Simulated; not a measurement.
## A Hubbard U under G0W0: GaN (F-43m)

How do the start's gap and the G0W0 gap of GaN (F-43m) follow the U on Ga d?

Main program and level: unnamed code; G0W0 on a series of starts, plane waves, PAW.

**The experiments to reproduce.**

- Gap 3.23 eV: absorption onset (direct gap at Gamma) of unexcited film, from imaginary part of dielectric function; spectroscopic ellipsometry (steady-state reference of time-resolved measurement); 300 K; film on 3C-SiC/Si(001) (“Femtosecond pump-probe absorption edge spectroscopy of cubic GaN”, 2022, arxiv:2206.02223).

### Step 1. The structure

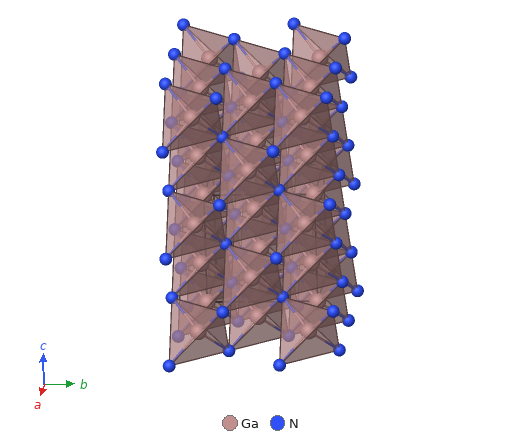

The starting structure, seen slightly off an axis (gallium pink, nitrogen blue). 2×1×2 cells are drawn. This picture shows the conventional cell, with its axes. Some periodic images of atoms are drawn too.

The cell and positions are those that the Materials Project relaxed with its own functionals (PBE, PBE+U or r2SCAN), kept fixed. This is not the form that GaN usually takes at ambient conditions.

### Step 2. Start PBE

Now the one-shot GW correction: screening in the RPA, then the self-energy of the levels asked for. This step takes PAW set soft_1 files.

This step: G0W0 on PBE, plane waves, PAW; PAW set soft_1.

input.yaml reads:

```yaml
crystal:
  lattice:
    - [0.0, 2.2535006075, 2.2535006075]
    - [2.2535006075, 0.0, 2.2535006075]
    - [2.2535006075, 2.2535006075, 0.0]
  atoms:
    - { symbol: Ga, position: [0.0, 0.0, 0.0] }
    - { symbol: "N", position: [0.75, 0.75, 0.75] }
kpoints:
  mp_grid: { grid: [8, 8, 8] }
hamiltonian:
  xc: pbe
  pseudopotentials: { kind: paw, paw: { folder: soft_1 } }
scf:
  occupations: { method: fixed }
gw:
  n_empty_bands: 95
  ecut_chi: 150.0
  qp_bands: [v2, c2]
  qp_kpoints: band_edges
  screening: { model: contour_deformation }
```

On the command line:

```sh
dft run input.yaml --threads 4 --pin off --max-ram 138240MiB --backend cuda --events-out ev --progress --plain --runs-dir out --devices 1 --max-vram 26GiB
```

Numbers of over 12 decimals in the logs are rounded to 6 here.

The program printed:

```text
GPUs: using 1 of 1 available (devices: 1).
Engine: dft, x86_64-unknown-linux-gnu
Pseudopotentials: kind: paw
Pseudopotential: Ga, paw, valence charge 13, recommended cutoff 420 eV (normal), soft_1/Ga.paw
Pseudopotential: N, paw, valence charge 5, recommended cutoff 420 eV (normal), soft_1/N.paw
Functional definition: PBE
  parameter kappa = 0.804
  parameter beta = 0.066725
  exchange = pbe_x(kappa = kappa, mu = beta*pi^2/3)
  correlation = pbe_c(beta = beta)
device memory: the entry about to start is reckoned to put 0.4 GiB on a device that reports 55.9 GiB free (of which the cap on the GPU budget leaves the run 26.0 GiB)
GPU FFT provider: cuFFT
GPU libraries: cuBLAS 13.8.2, cuFFT 12.4.0, cuSOLVER 12.3.4
Crystal: 2 atoms, lattice volume = 22.888 Å³
Basis set: ecut = 420 eV, 459 PW (Γ)
Bands: 13, of which v1, the nominal top of the filled ones, is band 9 counted from 1 (8 counted from 0)
Symmetry: 24 space group operations
Space group: F-43m (ITA 216), of the structure as read, at distance tolerance 2.8e-5 Å
k-points: 29 of 512 (time reversal used)
Non-local potential: Ga, projectors of the file, l = 0: 2, l = 1: 2, l = 2: 3, l = 3: 1
Non-local potential: N, projectors of the file, l = 0: 2, l = 1: 2, l = 2: 1
PAW form: soft (Blöchl's): semilocal exchange-correlation on the pseudo side does not see the compensation charge
PAW one-centre angular grid: Ga, 590 points (default); XC on 64 Gauss nodes
PAW one-centre angular grid: N, 110 points (default); XC on 64 Gauss nodes
Initial density: superposition of atomic densities (chi_scale 0.1, normalization cell, long waves kept (reshape's long-wave potential 0.00 eV rms))
Initial wavefunctions: pseudopotential atomic-orbital guess
GPU buffer pool allocated for 13824 grid points (all kernels)
GPU transforms: local potential and band sums: pruned to the plane-wave sphere, on 24×24×24
Functional: x = pbe(κ = 0.804, μ = 0.219515), c = pbe(β = 0.066725)
SCF iter   1: F=—  HF=-4168.581794 eV  |F-HF|=—  |Δ(HF+E_count)|=         —  Δρ=1.12e-1  dr2=2.52e0  ethr=3.10e-3  ⟨swp⟩=4.0  Hψ=1730  notcnv=0  defer=41
preconditioner: auto → none  [insulator: Δε(μ)=2.563 eV  Ē_g=19.107 eV  n_scr=8 (ndim 8)  ℏωp=32.9 eV  f_vac=0.000  ε∞_Penn≈4.0]
SCF iter   2: F=—  HF=-4168.031184 eV  |F-HF|=—  |Δ(HF+E_count)|=   5.51e-1  Δρ=6.15e-2  dr2=5.33e-1  ethr=3.10e-3  ⟨swp⟩=2.2  Hψ=965  notcnv=0  defer=7
SCF iter   3: F=—  HF=-4167.907441 eV  |F-HF|=—  |Δ(HF+E_count)|=   1.24e-1  Δρ=2.05e-2  dr2=4.69e-2  ethr=2.96e-3  ⟨swp⟩=2.0  Hψ=683  notcnv=0  defer=56
SCF iter   4: F=—  HF=-4167.905378 eV  |F-HF|=—  |Δ(HF+E_count)|=   2.06e-3  Δρ=7.86e-3  dr2=6.35e-3  ethr=2.61e-4  ⟨swp⟩=2.0  Hψ=667  notcnv=0  defer=56
SCF iter   5: F=—  HF=-4167.902580 eV  |F-HF|=—  |Δ(HF+E_count)|=   2.80e-3  Δρ=7.38e-4  dr2=5.44e-5  ethr=3.53e-5  ⟨swp⟩=2.0  Hψ=678  notcnv=0  defer=56
SCF iter   6: F=—  HF=-4167.902616 eV  |F-HF|=—  |Δ(HF+E_count)|=   3.67e-5  Δρ=2.18e-4  dr2=5.39e-6  ethr=3.02e-7  ⟨swp⟩=2.0  Hψ=911  notcnv=0  defer=56
SCF iter   7: F=-4167.902617 eV  HF=-4167.902617 eV  |F-HF|=3.61e-8  |Δ(HF+E_count)|=   1.03e-6  Δρ=2.70e-5  dr2=7.09e-8  ethr=5.56e-10  ⟨swp⟩=3.8  Hψ=1617  notcnv=0
SCF 1 converged in 7 iterations: F = -4167.902617 eV  dr2 = 7.09e-8
[...]
device memory: the entry about to start is reckoned to put 0.5 GiB on a device that reports 55.9 GiB free (of which the cap on the GPU budget leaves the run 26.0 GiB)
NSCF: frozen V_eff on 29 k-points, pencils in batches of 32, up to order 52
[...]
device memory: the entry about to start is reckoned to put 2.1 GiB on a device that reports 55.9 GiB free (of which the cap on the GPU budget leaves the run 26.0 GiB)
NSCF: frozen V_eff on 29 k-points
G₀W₀ screening: q 1/29
[... further progress lines ...]
SCF converged after 7 iterations
Free energy (F): -4167.902617 eV
Harris-Foulkes:  -4167.902617 eV  (|F-HF|=3.61e-8)
Internal energy: -4167.902617 eV  (E = F + TS)
E sigma→0 (E₀):  -4167.902617 eV
Fermi energy:    9.638843 eV
--- Per-component energies (eV) ---
  E_band       = -5.808964
  E_kinetic    = 240.839204
  E_local      = -1414.425237  (includes V_loc(G=0)·N_el)
  E_nonlocal   = -54.742025
  E_hartree    = 894.719831
  E_xc         = -122.351662
  E_vxc        = -130.981905  (∫ρ·V_xc dr)
  E_paw        = -2124.508588  (= ΣΔE_a)
  E_vpaw       = -435.945041  (= ΣTr[D̂ρ^β])
  E_aug_tail   = 0.000814  (compensation charges beyond the density's cutoff)
  E_ewald      = -1587.434954
  E_smearing   = -0.000000  (= −TS)
  E_closure    = 0.000000  (closes the sum)
  Σ components = -4167.902617   (vs F -4167.902617, Δ=0.00e0)
--- Band table (eV; the first three rows and the last of 29) ---
  k-point 0: bands = [... 5 lower, -3.5294, 9.6388, 9.6388, 9.6388, 11.3572, 19.9567, 19.9567, 19.9567]
  k-point 1: bands = [... 5 lower, -3.5310, 8.1112, 9.4773, 9.4773, 12.5080, 19.2461, 20.1936, 20.1936]
  k-point 2: bands = [... 5 lower, -3.4737, 5.7842, 9.1189, 9.1189, 13.6982, 18.4235, 20.4109, 20.4109]
  k-point 28: bands = [... 5 lower, -1.5531, 3.9466, 5.9490, 6.0042, 15.8595, 18.0264, 19.9071, 20.7508]
--- G₀W₀: contour deformation, 7 samples at zero and on the imaginary axis and 4 off it, 512 q-points, 95 empty bands' worth ---
  eigenvalues of the whole cell's RPA ε∞ on this k-mesh (on a slab, of 1 + 4πα/V) = 5.9507, 5.9507, 5.9507; static W/v taken at q = 0 is 0.168047
  bands read: the sum over 104 bands ends inside a degenerate multiplet in 3 slots, whose members it reads at an even weight; the widest, k=0: bands 103 to 105 (counted from 1) at 2/3 each
  gw.qp_kpoints: band_edges: 12 of 29 stored k-points solved, in 1 pass; an edge of the gap read off the rows below is read off those points alone
    valence top: of the k-points left out ik 10 came nearest to being solved in a further pass, in band 9 (counted from 1, as in the quasiparticle table): it holds the edge there only if its correction is more favourable than any solved in that band by at least 0.569 eV; those differ by 0.264 eV
    conduction bottom: of the k-points left out ik 18 came nearest to being solved in a further pass, in band 10 (counted from 1, as in the quasiparticle table): it holds the edge there only if its correction is more favourable than any solved in that band by at least 2.063 eV; those differ by 0.589 eV
    ik  band        ε_KS         Σx   Σc(E_QP)       V_xc       Z   E_QP_lin       E_QP  E_QP is
     0     8      9.6388   -23.8388     2.9478   -20.2676  0.7691     9.0101     9.0156  root
     0     9      9.6388   -23.8388     2.9478   -20.2676  0.7691     9.0101     9.0156  root
     0    10     11.3572   -11.6138    -3.5990   -15.7131  0.8046    11.8600    11.8575  root
     0    11     19.9567    -7.8851    -5.3559   -13.9064  0.7967    20.6301    20.6222  root
     1     8      9.4773   -23.6719     2.9953   -20.0336  0.7686     8.8283     8.8343  root
     1     9      9.4773   -23.6719     2.9953   -20.0336  0.7686     8.8283     8.8343  root
     1    10     12.5080   -12.2416    -3.6065   -16.3961  0.7956    13.0593    13.0560  root
     1    11     19.2461    -8.0942    -5.3316   -14.1026  0.7945    19.9312    19.9229  root
     2     8      9.1189   -23.3098     3.0919   -19.5376  0.7673     8.4315     8.4386  root
     2     9      9.1189   -23.3098     3.0919   -19.5376  0.7673     8.4315     8.4386  root
     2    10     13.6982   -10.9491    -4.2844   -15.8821  0.7961    14.3525    14.3468  root
     2    11     18.4235    -8.7072    -5.4021   -14.8275  0.7793    19.1508    19.1417  root
     3     8      8.7966   -22.9771     3.1678   -19.1015  0.7660     8.0809     8.0889  root
     3     9      8.7966   -22.9771     3.1678   -19.1015  0.7660     8.0809     8.0889  root
[...]
23    11     16.6535    -8.6616    -4.8522   -14.0306  0.7860    17.1752    17.1702  root
    28     8      5.9490   -21.6844     3.9575   -16.7606  0.7438     4.9553     4.9828  root
    28     9      6.0042   -19.5075     3.5289   -15.0913  0.7472     5.0941     5.1169  root
    28    10     15.8595    -9.8158    -4.4729   -14.7772  0.7902    16.3520    16.3480  root
    28    11     18.0264   -11.5844    -5.8246   -18.5303  0.7595    19.1772    19.1476  root
```

Elapsed: 18 s, on 1 × NVIDIA H100 80GB HBM3 (shared by 3 runs) with 4 threads of AMD EPYC 7R13 (Zen 3), shared host; peak memory 1.1 GiB.

The column dr2 measures how far the density is from self-consistency, as an energy; F and HF (Harris–Foulkes) agree once it is small.

Numbers from this step:

```
bands summed                                 : 104
RPA ε∞ on this mesh (eigenvalues)            : 5.951, 5.951, 5.951
plane waves in the screening matrix          : 113
q-points in the mesh                         : 512
G0W0 gap on the mesh                         : 2.842 eV
k of the valence top                         : 0, 0, 0
k of the conduction bottom                   : 0, 0, 0
starting gap on the mesh                     : 1.718 eV
Z at the valence top                         : 0.7691
Z at the conduction bottom                   : 0.8046
least direct G0W0 gap on the computed points : 2.842 eV
```

The gap on the mesh goes from 1.72 eV to 2.84 eV, a correction of +1.12 eV. Between the two edge states, bare exchange in place of the xc potential would open the gap by 7.67 eV, and correlation takes back 6.55 eV.

### Step 3. Start PBE+U(Ga-d,2)

A Hubbard term shifts the chosen shell in the start, and with it the screening and the orbitals.

This step: G0W0 on PBE+U, plane waves, PAW; PAW set soft_1.

input.yaml: that of step 2 with these lines changed.

```diff
@@ -12,2 +12,5 @@
   xc: pbe
+  hubbard:
+    projectors: ortho-atomic
+    sites: [{ species: Ga, l: d, u_eff: 2.0 }]
   pseudopotentials: { kind: paw, paw: { folder: soft_1 } }
```

The program printed:

```text
GPUs: using 1 of 1 available (devices: 1).
[...]
GPU FFT provider: cuFFT
GPU libraries: cuBLAS 13.8.2, cuFFT 12.4.0, cuSOLVER 12.3.4
Crystal: 2 atoms, lattice volume = 22.888 Å³
Basis set: ecut = 420 eV, 459 PW (Γ)
Bands: 13, of which v1, the nominal top of the filled ones, is band 9 counted from 1 (8 counted from 0)
[... 1 set-up line left out ...]
[...]
k-points: 29 of 512 (time reversal used)
[...]
GPU buffer pool allocated for 13824 grid points (all kernels)
[...]
SCF iter   1: F=—  HF=-4168.570831 eV  |F-HF|=—  |Δ(HF+E_count)|=         —  Δρ=1.12e-1  dr2=2.53e0  ethr=3.10e-3  ⟨swp⟩=4.0  Hψ=1730  notcnv=0  defer=41
[...]
SCF iter   7: F=-4167.888687 eV  HF=-4167.888687 eV  |F-HF|=2.01e-8  |Δ(HF+E_count)|=   4.01e-7  Δρ=2.14e-5  dr2=4.45e-8  ethr=5.56e-10  ⟨swp⟩=3.0  Hψ=1612  notcnv=0
SCF 1 converged in 7 iterations: F = -4167.888687 eV  dr2 = 4.45e-8
[...]
Occupation matrices written to <dir>
[...]
0     8      9.6185   -23.6546     2.9187   -20.1328  0.7693     9.0105     9.0155  root
     0     9      9.6185   -23.6546     2.9187   -20.1328  0.7693     9.0105     9.0155  root
     0    10     11.3593   -11.6064    -3.5981   -15.7088  0.8051    11.8660    11.8635  root
     0    11     19.9602    -7.8804    -5.3504   -13.9017  0.7972    20.6392    20.6313  root
     1     8      9.4575   -23.4925     2.9667   -19.9024  0.7689     8.8287     8.8342  root
     1     9      9.4575   -23.4925     2.9667   -19.9024  0.7689     8.8287     8.8342  root
     1    10     12.5086   -12.2215    -3.6089   -16.3840  0.7960    13.0654    13.0622  root
     1    11     19.2491    -8.0881    -5.3268   -14.0970  0.7949    19.9396    19.9312  root
[...]
28     8      5.9315   -21.4813     3.9250   -16.6066  0.7440     4.9560     4.9819  root
    28     9      6.0045   -19.5036     3.5234   -15.0904  0.7478     5.0921     5.1146  root
    28    10     15.8564    -9.7555    -4.4780   -14.7282  0.7906    16.3551    16.3511  root
    28    11     18.0302   -11.5779    -5.8194   -18.5251  0.7600    19.1873    19.1579  root
[key lines of the parts left out:]
SCF converged after 7 iterations
Free energy (F): -4167.888687 eV
Fermi energy:    9.618540 eV
```

Run time: 15 s. Hardware: 1 × NVIDIA H100 80GB HBM3 (shared by 3 runs) with 4 threads; peak memory 1.1 GiB; 29 s of CPU time.

This step gave:

| Quantity | Value |
| --- | --- |
| bands summed | 104 |
| RPA ε∞ on this mesh (eigenvalues) | 5.915, 5.915, 5.915 |
| plane waves in the screening matrix | 113 |
| q-points in the mesh | 512 |
| G0W0 gap on the mesh | 2.848 eV |
| k of the valence top | 0, 0, 0 |
| k of the conduction bottom | 0, 0, 0 |
| starting gap on the mesh | 1.741 eV |
| Z at the valence top | 0.7693 |
| Z at the conduction bottom | 0.8051 |
| least direct G0W0 gap on the computed points | 2.848 eV |

Against the run with 8×8×8 mesh, 95 empty bands, screening to 150 eV, PAW set soft_1 files on PBE, the gap moves by +0.006 eV, while the start moved by +0.02 eV.

### Step 4. Start PBE+U(Ga-d,4)

input.yaml: that of step 3 with these lines changed.

```diff
@@ -14,3 +14,3 @@
     projectors: ortho-atomic
-    sites: [{ species: Ga, l: d, u_eff: 2.0 }]
+    sites: [{ species: Ga, l: d, u_eff: 4.0 }]
   pseudopotentials: { kind: paw, paw: { folder: soft_1 } }
```

The program printed:

```text
GPUs: using 1 of 1 available (devices: 1).
[...]
GPU FFT provider: cuFFT
GPU libraries: cuBLAS 13.8.2, cuFFT 12.4.0, cuSOLVER 12.3.4
Crystal: 2 atoms, lattice volume = 22.888 Å³
Basis set: ecut = 420 eV, 459 PW (Γ)
Bands: 13, of which v1, the nominal top of the filled ones, is band 9 counted from 1 (8 counted from 0)
[... 1 set-up line left out ...]
[...]
k-points: 29 of 512 (time reversal used)
[...]
1    11     19.2519    -8.0824    -5.3224   -14.0917  0.7954    19.9473    19.9388  root
[...]
28     8      5.9170   -21.3200     3.9003   -16.4815  0.7442     4.9539     4.9788  root
    28     9      6.0049   -19.5008     3.5187   -15.0897  0.7482     5.0903     5.1125  root
    28    10     15.8535    -9.7010    -4.4825   -14.6835  0.7910    16.3575    16.3535  root
    28    11     18.0337   -11.5720    -5.8146   -18.5202  0.7605    19.1967    19.1674  root
[key lines of the parts left out:]
SCF converged after 7 iterations
Free energy (F): -4167.875817 eV
Fermi energy:    9.600786 eV
```

Run time: 17 s. Hardware: 1 × NVIDIA H100 80GB HBM3 (shared by 3 runs) with 4 threads; peak memory 1.1 GiB; 31 s of CPU time.

Numbers from this step:

| Property | Result |
| --- | --- |
| bands summed | 104 |
| RPA ε∞ on this mesh (eigenvalues) | 5.884, 5.884, 5.884 |
| plane waves in the screening matrix | 113 |
| G0W0 gap on the mesh | 2.856 eV |
| k of the valence top | 0, 0, 0 |
| k of the conduction bottom | 0, 0, 0 |
| starting gap on the mesh | 1.760 eV |
| least direct G0W0 gap on the computed points | 2.856 eV |

Against the run with 8×8×8 mesh, 95 empty bands, screening to 150 eV, PAW set soft_1 files on PBE+U(Ga-d,2), the gap moves by +0.008 eV.

### Step 5. Start PBE+U(Ga-d,8)

input.yaml: that of step 4 with these lines changed.

```diff
@@ -14,3 +14,3 @@
     projectors: ortho-atomic
-    sites: [{ species: Ga, l: d, u_eff: 4.0 }]
+    sites: [{ species: Ga, l: d, u_eff: 8.0 }]
   pseudopotentials: { kind: paw, paw: { folder: soft_1 } }
```

The program printed:

```text
GPUs: using 1 of 1 available (devices: 1).
[...]
GPU FFT provider: cuFFT
GPU libraries: cuBLAS 13.8.2, cuFFT 12.4.0, cuSOLVER 12.3.4
Crystal: 2 atoms, lattice volume = 22.888 Å³
Basis set: ecut = 420 eV, 459 PW (Γ)
Bands: 13, of which v1, the nominal top of the filled ones, is band 9 counted from 1 (8 counted from 0)
[... 1 set-up line left out ...]
[...]
k-points: 29 of 512 (time reversal used)
[...]
1    11     19.2569    -8.0723    -5.3144   -14.0823  0.7961    19.9610    19.9525  root
[...]
28     8      5.8944   -21.0822     3.8657   -16.2914  0.7445     4.9457     4.9693  root
    28     9      6.0058   -19.4971     3.5111   -15.0888  0.7491     5.0868     5.1086  root
    28    10     15.8483    -9.6063    -4.4899   -14.6048  0.7917    16.3610    16.3569  root
    28    11     18.0400   -11.5616    -5.8062   -18.5116  0.7615    19.2136    19.1838  root
[key lines of the parts left out:]
SCF converged after 7 iterations
Free energy (F): -4167.852795 eV
Fermi energy:    9.571186 eV
```

Wall time 17 s (1 × NVIDIA H100 80GB HBM3 (shared by 3 runs) with 4 threads); peak memory 1.1 GiB; 30 s of CPU time.

This step gave:

```
bands summed                                 : 104
RPA ε∞ on this mesh (eigenvalues)            : 5.832, 5.832, 5.832
plane waves in the screening matrix          : 113
G0W0 gap on the mesh                         : 2.874 eV
k of the valence top                         : 0, 0, 0
k of the conduction bottom                   : 0, 0, 0
starting gap on the mesh                     : 1.793 eV
least direct G0W0 gap on the computed points : 2.874 eV
```

Against the run with 8×8×8 mesh, 95 empty bands, screening to 150 eV, PAW set soft_1 files on PBE+U(Ga-d,4), the gap moves by +0.019 eV, while the start moved by +0.03 eV.

### Step 6. The series

All with 8×8×8 mesh, 95 empty bands, screening to 150 eV, PAW set soft_1 files. Times are wall times on 1 × NVIDIA H100 80GB HBM3 (shared by 3 runs) with 4 threads of AMD EPYC 7R13 (Zen 3), shared host, good to a factor of about two.

```tsv
U on Ga d (eV)	starting gap (eV)	G0W0 gap (eV)	shift (eV)	mean RPA ε∞	time
0	1.72	2.84	+1.12	5.95	18 s
2	1.74	2.85	+1.11	5.92	15 s
4	1.76	2.86	+1.10	5.88	17 s
8	1.79	2.87	+1.08	5.83	17 s
```

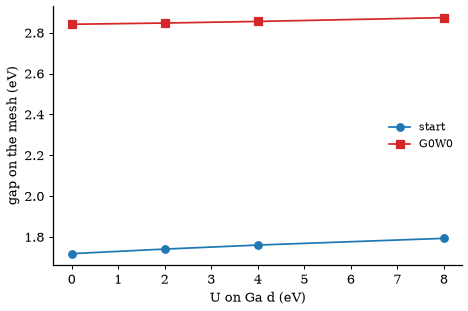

Starting and G0W0 gaps against the U on Ga d.

### Step 7. Summary of results

| Item | Value |
| --- | --- |
| PBE | start 1.72 eV, G0W0 2.84 eV |
| PBE+U(Ga-d,2) | start 1.74 eV, G0W0 2.85 eV |
| PBE+U(Ga-d,4) | start 1.76 eV, G0W0 2.86 eV |
| PBE+U(Ga-d,8) | start 1.79 eV, G0W0 2.87 eV |
| known limits | not at the basis limit; no spin-orbit coupling |

In words: From 0 to 8 eV the starting gap changes by +0.07 eV and the G0W0 gap by +0.03 eV, while the mean ε∞ goes from 5.95 to 5.83. The correction stays positive over the whole series, so no start here reproduces itself. Against experiment, by G0W0@PBE: the direct gap of 2.84 eV lies −0.39 eV from the measured 3.23 eV (exciton, 300 K, on 3C-SiC/Si(001), 2022). An exciton line or allowed optical edge lies below the quasiparticle gap by the binding energy; a forbidden edge can push the onset above it. The fundamental gap at the top of the series is 2.87 eV. These are gaps on a coarse mesh. The calculation has static nuclei and no excitons; a measured gap holds zero-point and thermal motion, which mostly lowers it. Against the values above the computed gap that would widen the miss. Too strong a screening could explain it: the start's gap is only 1.72 eV, and one shot does not repair that. Bands and cutoff are finite, so the gap is not at the basis limit. The miss can reach some tenths of an eV and take either sign; the mesh is an error of its own. The many-body steps are scalar-relativistic: spin-orbit coupling is not in them.

[Paths, hosts, dates, memory and timing lines, banners, echoed tables and standing remarks are left out of the program output.]

[Logs are printed without paths, hosts, clocks, repeated set-up lines and the standing remarks that a program may print on its own settings, such as how far it seeks lower states.]

[Runs of the session that timed out or met a known fault of the program may be left out.]

[Cells called generated may have been cut or substituted from an entry of the Crystallography Open Database or the Materials Project.]

[Hosts, paths, dates, database ids (printed as entryN), source tags and the programs' standing remarks are cut or masked in the printed files.]
